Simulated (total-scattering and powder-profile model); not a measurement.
# G(r) of CaCl₂ with X-rays and with neutrons

CaCl₂ in the cubic space group Fm3̄m, a = 6.710 Å (computed by DFT). Both functions were computed from this structure, cut at Q = 30 Å⁻¹.

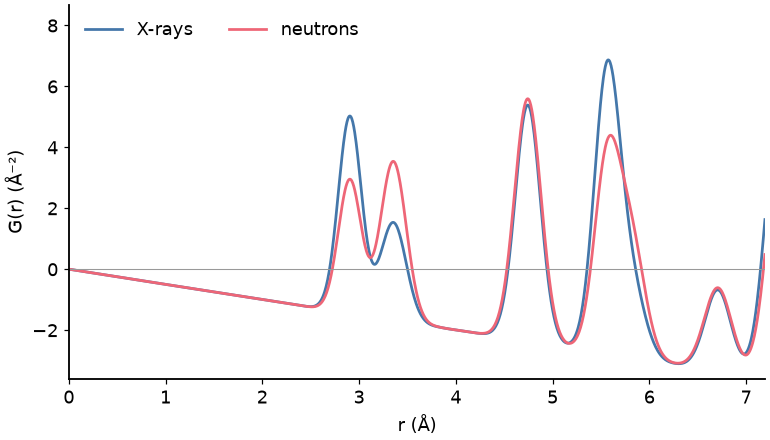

Every pair of atoms contributes at the same distance to both curves, but not with the same weight, since it counts by the product of what both atoms scatter. Ca–Ca pairs, nearest at 4.74 Å, have a weight of 1.23 with X-rays and 0.35 with neutrons (1 would be a pair of average scatterers). X-rays weigh atoms by their electrons (Ca 20 and Cl 17), neutrons by nuclear scattering lengths (Ca 4.7 fm and Cl 9.6 fm). The run says nothing on whether this crystal structure is the stable one.
